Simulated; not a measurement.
**Geometry relaxation, with input and output: Se (part 1 of 2)**

Se (R-3m, 1 atom in the cell), computed with DFT r2SCAN, scalar-relativistic, plane waves, PAW, no spin polarisation.

The structure derives from an entry of the Crystallography Open Database. Figures and captions count atoms from 1; the log counts them from 0 in places.

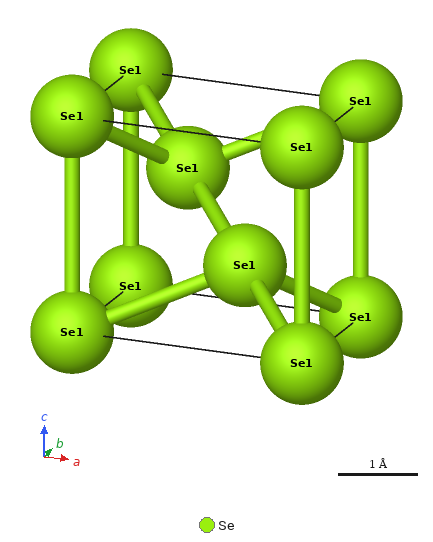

Figure 1. The structure as given in the input (ball-and-stick view of the cell 3 times as large as that of the calculation, set on its symmetry axes, seen slightly off an axis; atoms are numbered from 1 in the order of the input).

**Results in brief**

| quantity | value |
| --- | --- |
| outcome | converged |
| space group (tolerance 0.01 Å) | R-3m (166) |
| electrons treated | 16 |
| free energy | −5475.5526 eV |
| Fermi energy | 22.724 eV |
| gap on the k-point mesh | none (metallic) |
| pressure | 125.01 GPa |
| final volume | 12.20 Å³ |
| largest force (length of the vector) at the end | under 0.001 eV/Å |
| final cell | a = 2.410 Å, b = 2.410 Å, c = 2.410 Å, α = 105.14°, β = 105.14°, γ = 105.14° |
| hardware | 1 thread of Arm Neoverse N1, 98 GiB of memory available, shared host |
| wall time | 3.3 min |
| peak memory | 0.49 GiB |

**Notes**

The cell was relaxed to the target pressure of the input; what is minimised is then the enthalpy E + pV.

**Input file**
```yaml
crystal:
  lattice:
    - [1.9404854027, 1.1203397696, 0.9249914037]
    - [-1.9404854027, 1.1203397696, 0.9249914037]
    - [0.0, -2.2406795392, 0.9249914037]
  atoms:
    - { symbol: Se, position: [0.0, 0.0, 0.0] }
basis:
  ecutwfc: 500
kpoints:
  mp_grid: { grid: [21, 21, 21] }
hamiltonian:
  xc: r2scan
scf:
  occupations: { method: fermi_dirac, width: 0.1 }
output:
  forces: true
  stress: true
  eigenvalues: true
  write_density: true
  write_potential: true
  elf: true
  volumetric_format: npy
relax:
  adjacent_minimum: "off"
  f_tol: 0.002
  max_steps: 60
  cell: { stress_tol: 0.0625, p_target: 125.0 }
```

Run as:
```bash
dft run input.yaml --threads 1 --pin off --max-ram 2560MiB --backend cpu --events-out ev --progress --plain --runs-dir out
```

**Log**
```
Engine: dft, aarch64-unknown-linux-gnu
Pseudopotentials: kind: paw
Pseudopotential: Se, paw, valence charge 16, recommended cutoff 500 eV (meta_gga), Se.paw
Functional definition: r2SCAN
  parameter k0 = 0.174
  parameter k1 = 0.065
  parameter a1 = 4.9479
  exchange = r2scan_x(k0 = k0, k1 = k1, a1 = a1)
  correlation = r2scan_c
Crystal: 1 atoms, lattice volume = 12.066 Å³
Basis set: ecut = 500 eV, 309 PW (Γ), exchange–correlation on 72×72×72 points (64 copies of the dense FFT grid, shifted against one another)
Bands: 12, of which v1, the nominal top of the filled ones, is band 8 counted from 1 (7 counted from 0)
Symmetry: 12 space group operations
Space group: R-3m (ITA 166), of the structure as read, at distance tolerance 2.3e-5 Å
k-points: 891 of 9261
Non-local potential: Se, projectors of the file, l = 0: 2, l = 1: 2, l = 2: 3, l = 3: 1
PAW form: soft (Blöchl's): semilocal exchange-correlation on the pseudo side does not see the compensation charge
PAW frozen core: Se, regenerated for the run's functional (the file was generated under x = pbe(κ = 0.804, μ = 0.2195149727645171), c = pbe(β = 0.06672455060314922))
PAW one-centre angular grid: Se, 590 points (default); XC on 160 Gauss nodes
Initial density: superposition of atomic densities (neutral atoms: chi_scale 0, normalization atom), corrected by the library's trained network
Initial wavefunctions: pseudopotential atomic-orbital guess
Functional: x = r2scan, c = r2scan; τ floored in thin density (d = 2e-4 eV/Å³)
SCF iter   1: F=—  HF=-5475.375096 eV  |F-HF|=—  |Δ(HF+E_count)|=         —  Δρ=1.02e-2  dr2=6.07e-3  dr2_τ=1.59e-2  ethr=1.77e-3  ⟨swp⟩=6.0  Hψ=63351  notcnv=0
preconditioner: auto → none  [metal: Δε(μ)=0.009 eV  Ē_g=20.427 eV  σ=0.100 eV  W_gap=0.02  n_scr=0 (ndim 8)  ℏωp=26.2 eV  f_vac=0.000  D(μ)=0.33/eV (n_scr^D=0)]
SCF iter   2: F=—  HF=-5475.438925 eV  |F-HF|=—  |Δ(HF+E_count)|=   6.38e-2  Δρ=6.65e-3  dr2=2.48e-3  dr2_τ=2.55e-5  ethr=3.80e-5  ⟨swp⟩=2.6  Hψ=28326  notcnv=0  defer=61
SCF iter   3: F=—  HF=-5475.441027 eV  |F-HF|=—  |Δ(HF+E_count)|=   2.10e-3  Δρ=9.38e-4  dr2=4.90e-5  dr2_τ=3.32e-6  ethr=1.55e-5  ⟨swp⟩=2.0  Hψ=13404  notcnv=0  defer=61
SCF iter   4: F=—  HF=-5475.441069 eV  |F-HF|=—  |Δ(HF+E_count)|=   4.16e-5  Δρ=1.63e-4  dr2=1.47e-6  dr2_τ=7.79e-8  ethr=3.06e-7  ⟨swp⟩=2.0  Hψ=17088  notcnv=0  defer=61
iter 5 did not close the SCF: its close was put off for the readings that it lacked (scf_convergence_deferred on its scf_iter line)
SCF iter   5: F=-5475.441069 eV  HF=-5475.441069 eV  |F-HF|=8.11e-8  |Δ(HF+E_count)|=   2.67e-7  Δρ=3.99e-5  dr2=6.73e-8  dr2_τ=4.44e-9  ethr=9.20e-9  ⟨swp⟩=2.6  Hψ=17426  notcnv=0  defer=61
SCF iter   6: F=-5475.441069 eV  HF=-5475.441069 eV  |F-HF|=4.14e-9  |Δ(HF+E_count)|=   9.80e-8  Δρ=6.80e-6  dr2=2.21e-9  dr2_τ=8.45e-11  ethr=4.20e-10  ⟨swp⟩=4.3  Hψ=52344  notcnv=0
SCF 1 converged in 6 iterations: F = -5475.441069 eV  dr2 = 2.21e-9
  greatest PAW one-centre occupation: 1.000 electrons in one spin orbital (limit 2), on the Se atom at site 0 (counted from 0), in its partial waves of l = 2
relax step   1: F+E_penalty+E_count = -5475.44106933 eV  Δ(F+E_penalty+E_count) = +0.000e0 eV  max|allowed force component| = 0.000e0 eV/Å  Δτ_max = 0.0000 Å  P = +127.108 GPa  Ω = 12.066 Å³  (6 SCF iters, dr2 threshold 1.00e-7 eV, accepted)
Crystal: 1 atoms, lattice volume = 12.216 Å³
Basis set: ecut = 500 eV, 315 PW (Γ), exchange–correlation on 72×72×72 points (64 copies of the dense FFT grid, shifted against one another)
Initial density: handed on by an earlier stage of this run
Initial wavefunctions: those handed on with the density
iter 1 solved again at ethr=1.12e-6 eV; its pass at ethr=3.10e-3 eV (dr2=1.79e-4 eV) is discarded
SCF iter   1: F=—  HF=-5475.560395 eV  |F-HF|=—  |Δ(HF+E_count)|=         —  Δρ=1.88e-3  dr2=1.79e-4  dr2_τ=3.59e-4  ethr=1.12e-6  ⟨swp⟩=2.0  Hψ=82583  notcnv=0
preconditioner: auto → none  [metal: Δε(μ)=0.004 eV  Ē_g=20.241 eV  σ=0.100 eV  W_gap=0.01  n_scr=0 (ndim 8)  ℏωp=26.0 eV  f_vac=0.000  D(μ)=0.39/eV (n_scr^D=0)]
SCF iter   2: F=—  HF=-5475.561461 eV  |F-HF|=—  |Δ(HF+E_count)|=   1.07e-3  Δρ=8.74e-4  dr2=3.82e-5  dr2_τ=9.94e-7  ethr=1.12e-6  ⟨swp⟩=2.0  Hψ=13431  notcnv=0
SCF iter   3: F=—  HF=-5475.561488 eV  |F-HF|=—  |Δ(HF+E_count)|=   2.70e-5  Δρ=1.64e-4  dr2=1.58e-6  dr2_τ=1.13e-7  ethr=2.39e-7  ⟨swp⟩=2.0  Hψ=13212  notcnv=0
SCF iter   4: F=—  HF=-5475.561490 eV  |F-HF|=—  |Δ(HF+E_count)|=   1.91e-6  Δρ=4.81e-5  dr2=1.52e-7  dr2_τ=3.51e-9  ethr=9.88e-9  ⟨swp⟩=2.0  Hψ=13451  notcnv=0
SCF iter   5: F=-5475.561491 eV  HF=-5475.561491 eV  |F-HF|=1.01e-8  |Δ(HF+E_count)|=   1.83e-7  Δρ=1.71e-5  dr2=2.25e-8  dr2_τ=1.16e-9  ethr=6.25e-10  ⟨swp⟩=7.7  Hψ=65475  notcnv=0
SCF 2 converged in 5 iterations: F = -5475.561491 eV  dr2 = 2.25e-8
  Residual-converged pass: ⟨swp⟩=1.0  Hψ=14260  notcnv=0  max |occ|·‖R‖ = 7.1e-9 eV (tolerance 1.0e-8 eV)  dr2=2.25e-8  dr2_τ=1.16e-9  dr2_onsite=1.00e-8  max |Δocc| = 4.3e-11
relax step   2: F+E_penalty+E_count = -5475.56149051 eV  Δ(F+E_penalty+E_count) = -1.204e-1 eV  max|allowed force component| = 0.000e0 eV/Å  Δτ_max = 0.0000 Å  P = +121.863 GPa  Ω = 12.216 Å³  energy of the carried Pulay correction = -2.645e-5 eV  (5 SCF iters, dr2 threshold 1.00e-7 eV, accepted)
Crystal: 1 atoms, lattice volume = 12.306 Å³
iter 1 solved again at ethr=2.04e-6 eV; its pass at ethr=3.10e-3 eV (dr2=3.27e-4 eV) is discarded
SCF iter   1: F=—  HF=-5475.635468 eV  |F-HF|=—  |Δ(HF+E_count)|=         —  Δρ=2.46e-3  dr2=3.29e-4  dr2_τ=3.57e-4  ethr=2.04e-6  ⟨swp⟩=1.2  Hψ=84266  notcnv=0
preconditioner: auto → none  [metal: Δε(μ)=0.010 eV  Ē_g=20.198 eV  σ=0.100 eV  W_gap=0.03  n_scr=0 (ndim 8)  ℏωp=25.9 eV  f_vac=0.000  D(μ)=0.32/eV (n_scr^D=0)]
SCF iter   2: F=—  HF=-5475.636214 eV  |F-HF|=—  |Δ(HF+E_count)|=   7.46e-4  Δρ=1.14e-3  dr2=6.36e-5  dr2_τ=1.75e-6  ethr=2.04e-6  ⟨swp⟩=2.0  Hψ=13397  notcnv=0
SCF iter   3: F=—  HF=-5475.636268 eV  |F-HF|=—  |Δ(HF+E_count)|=   5.40e-5  Δρ=2.11e-4  dr2=2.96e-6  dr2_τ=1.91e-7  ethr=3.97e-7  ⟨swp⟩=2.1  Hψ=13396  notcnv=0
SCF iter   4: F=—  HF=-5475.636270 eV  |F-HF|=—  |Δ(HF+E_count)|=   2.64e-6  Δρ=6.28e-5  dr2=2.87e-7  dr2_τ=1.07e-8  ethr=1.85e-8  ⟨swp⟩=2.0  Hψ=17758  notcnv=0
SCF iter   5: F=-5475.636271 eV  HF=-5475.636271 eV  |F-HF|=5.24e-8  |Δ(HF+E_count)|=   4.72e-7  Δρ=2.11e-5  dr2=3.44e-8  dr2_τ=1.47e-9  ethr=6.25e-10  ⟨swp⟩=8.0  Hψ=69674  notcnv=0
SCF 3 converged in 5 iterations: F = -5475.636271 eV  dr2 = 3.44e-8
  Residual-converged pass: ⟨swp⟩=1.0  Hψ=14258  notcnv=0  max |occ|·‖R‖ = 7.1e-9 eV (tolerance 1.0e-8 eV)  dr2=3.44e-8  dr2_τ=1.47e-9  dr2_onsite=3.88e-9  max |Δocc| = 5.3e-11
relax step   3: F+E_penalty+E_count = -5475.63627070 eV  Δ(F+E_penalty+E_count) = -7.478e-2 eV  max|allowed force component| = 0.000e0 eV/Å  Δτ_max = 0.0000 Å  P = +119.902 GPa  Ω = 12.306 Å³  energy of the carried Pulay correction = -3.422e-5 eV  (5 SCF iters, dr2 threshold 1.00e-7 eV, accepted)
Crystal: 1 atoms, lattice volume = 12.291 Å³
Basis set: ecut = 500 eV, 321 PW (Γ), exchange–correlation on 72×72×72 points (64 copies of the dense FFT grid, shifted against one another)
iter 1 solved again at ethr=1.58e-6 eV; its pass at ethr=3.10e-3 eV (dr2=2.53e-4 eV) is discarded
SCF iter   1: F=—  HF=-5475.623549 eV  |F-HF|=—  |Δ(HF+E_count)|=         —  Δρ=1.80e-3  dr2=2.56e-4  dr2_τ=2.93e-4  ethr=1.58e-6  ⟨swp⟩=1.3  Hψ=83780  notcnv=0
preconditioner: auto → none  [metal: Δε(μ)=0.019 eV  Ē_g=20.247 eV  σ=0.100 eV  W_gap=0.05  n_scr=0 (ndim 8)  ℏωp=25.9 eV  f_vac=0.000  D(μ)=0.29/eV (n_scr^D=0)]
SCF iter   2: F=—  HF=-5475.623890 eV  |F-HF|=—  |Δ(HF+E_count)|=   3.42e-4  Δρ=8.33e-4  dr2=4.42e-5  dr2_τ=1.07e-6  ethr=1.58e-6  ⟨swp⟩=2.0  Hψ=13454  notcnv=0
SCF iter   3: F=—  HF=-5475.623920 eV  |F-HF|=—  |Δ(HF+E_count)|=   3.01e-5  Δρ=1.93e-4  dr2=2.40e-6  dr2_τ=1.06e-7  ethr=2.76e-7  ⟨swp⟩=2.4  Hψ=15297  notcnv=0
SCF iter   4: F=—  HF=-5475.623922 eV  |F-HF|=—  |Δ(HF+E_count)|=   1.53e-6  Δρ=5.14e-5  dr2=1.31e-7  dr2_τ=6.51e-9  ethr=1.50e-8  ⟨swp⟩=2.0  Hψ=17798  notcnv=0
SCF iter   5: F=-5475.623922 eV  HF=-5475.623922 eV  |F-HF|=3.08e-9  |Δ(HF+E_count)|=   3.30e-7  Δρ=7.55e-6  dr2=3.06e-9  dr2_τ=1.45e-10  ethr=6.25e-10  ⟨swp⟩=8.3  Hψ=71056  notcnv=0
SCF 4 converged in 5 iterations: F = -5475.623922 eV  dr2 = 3.06e-9
  Residual-converged pass: ⟨swp⟩=1.0  Hψ=14256  notcnv=0  max |occ|·‖R‖ = 7.1e-9 eV (tolerance 1.0e-8 eV)  dr2=3.06e-9  dr2_τ=1.45e-10  dr2_onsite=3.67e-10  max |Δocc| = 6.8e-11
relax step   4: F+E_penalty+E_count = -5475.62392213 eV  Δ(F+E_penalty+E_count) = +1.235e-2 eV  max|allowed force component| = 0.000e0 eV/Å  Δτ_max = 0.0000 Å  P = +122.281 GPa  Ω = 12.291 Å³  energy of the carried Pulay correction = -1.802e-5 eV  (5 SCF iters, dr2 threshold 1.00e-7 eV, rejected (line search))
Crystal: 1 atoms, lattice volume = 12.199 Å³
iter 1 solved again at ethr=5.62e-7 eV; its pass at ethr=3.10e-3 eV (dr2=8.99e-5 eV) is discarded
SCF iter   1: F=—  HF=-5475.555182 eV  |F-HF|=—  |Δ(HF+E_count)|=         —  Δρ=1.10e-3  dr2=9.25e-5  dr2_τ=1.87e-4  ethr=5.62e-7  ⟨swp⟩=2.0  Hψ=82922  notcnv=0
preconditioner: auto → none  [metal: Δε(μ)=0.003 eV  Ē_g=20.311 eV  σ=0.100 eV  W_gap=0.01  n_scr=0 (ndim 8)  ℏωp=26.0 eV  f_vac=0.000  D(μ)=0.31/eV (n_scr^D=0)]
SCF iter   2: F=—  HF=-5475.555622 eV  |F-HF|=—  |Δ(HF+E_count)|=   4.40e-4  Δρ=4.49e-4  dr2=1.11e-5  dr2_τ=4.86e-7  ethr=5.62e-7  ⟨swp⟩=2.0  Hψ=13436  notcnv=0
SCF iter   3: F=—  HF=-5475.555631 eV  |F-HF|=—  |Δ(HF+E_count)|=   8.81e-6  Δρ=1.39e-4  dr2=1.06e-6  dr2_τ=4.21e-8  ethr=6.92e-8  ⟨swp⟩=2.1  Hψ=13390  notcnv=0
SCF iter   4: F=—  HF=-5475.555632 eV  |F-HF|=—  |Δ(HF+E_count)|=   1.04e-6  Δρ=2.28e-5  dr2=2.60e-8  dr2_τ=9.27e-10  ethr=6.60e-9  ⟨swp⟩=2.7  Hψ=16702  notcnv=0
SCF iter   5: F=—  HF=-5475.555632 eV  |F-HF|=—  |Δ(HF+E_count)|=   4.63e-8  Δρ=7.05e-6  dr2=2.11e-9  dr2_τ=1.29e-10  ethr=1.62e-10  ⟨swp⟩=2.0  Hψ=17876  notcnv=0
SCF iter   6: F=—  HF=-5475.555632 eV  |F-HF|=—  |Δ(HF+E_count)|=   4.95e-9  Δρ=1.03e-6  dr2=6.50e-11  dr2_τ=4.63e-12  ethr=1.32e-11  ⟨swp⟩=2.0  Hψ=13460  notcnv=0
SCF iter   7: F=-5475.555632 eV  HF=-5475.555632 eV  |F-HF|=8.19e-12  |Δ(HF+E_count)|=  8.91e-11  Δρ=3.09e-7  dr2=7.52e-12  dr2_τ=3.12e-13  ethr=1.00e-12  ⟨swp⟩=5.0  Hψ=41460  notcnv=0
SCF 5 converged in 7 iterations: F = -5475.555632 eV  dr2 = 7.52e-12
relax step   5: F+E_penalty+E_count = -5475.55563181 eV  Δ(F+E_penalty+E_count) = +8.064e-2 eV  max|allowed force component| = 0.000e0 eV/Å  Δτ_max = 0.0000 Å  P = +124.791 GPa  Ω = 12.199 Å³  energy of the carried Pulay correction = -6.056e-6 eV  (7 SCF iters, accepted)
Crystal: 1 atoms, lattice volume = 12.196 Å³
iter 1 solved again at ethr=1.69e-9 eV; its pass at ethr=3.10e-3 eV (dr2=2.70e-7 eV) is discarded
```
